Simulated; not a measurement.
# Migration path: V_O in SnO₂

An O vacancy in SnO₂ (Pnnm), in a supercell of 72 atoms with charge +2. A path for an O atom between two relaxed sites was found by the nudged elastic band method with three images, the highest of which climbs to the saddle (PBEsol). Points are images; the line only guides the eye.

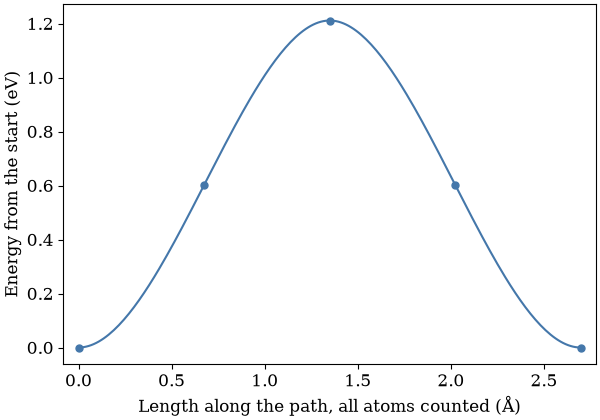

The barrier is 1.21 eV, the same both ways to within 0.01 eV. At the highest image the moving O atom is 1.86 Å from its nearest neighbour, a Sn atom, against 2.01 Å at the start. With an assumed attempt frequency of 10¹³ per second, that means about 0.0055 hops per second at 400 K. No image-charge correction is applied; it largely cancels along a path at fixed charge. Whether SnO₂ takes this structure at room conditions isn't tested here.

Values given without a source come from calculations.

Cost of the run (nudged elastic band, PBEsol, Sn24O47, 71 atoms, charge +2, k-mesh 1×1×1, cutoff 420 eV): 8.4 s of wall time on 1 × NVIDIA GB200 (shared by up to 2 runs) with 32 threads of Arm Neoverse V2, shared host.
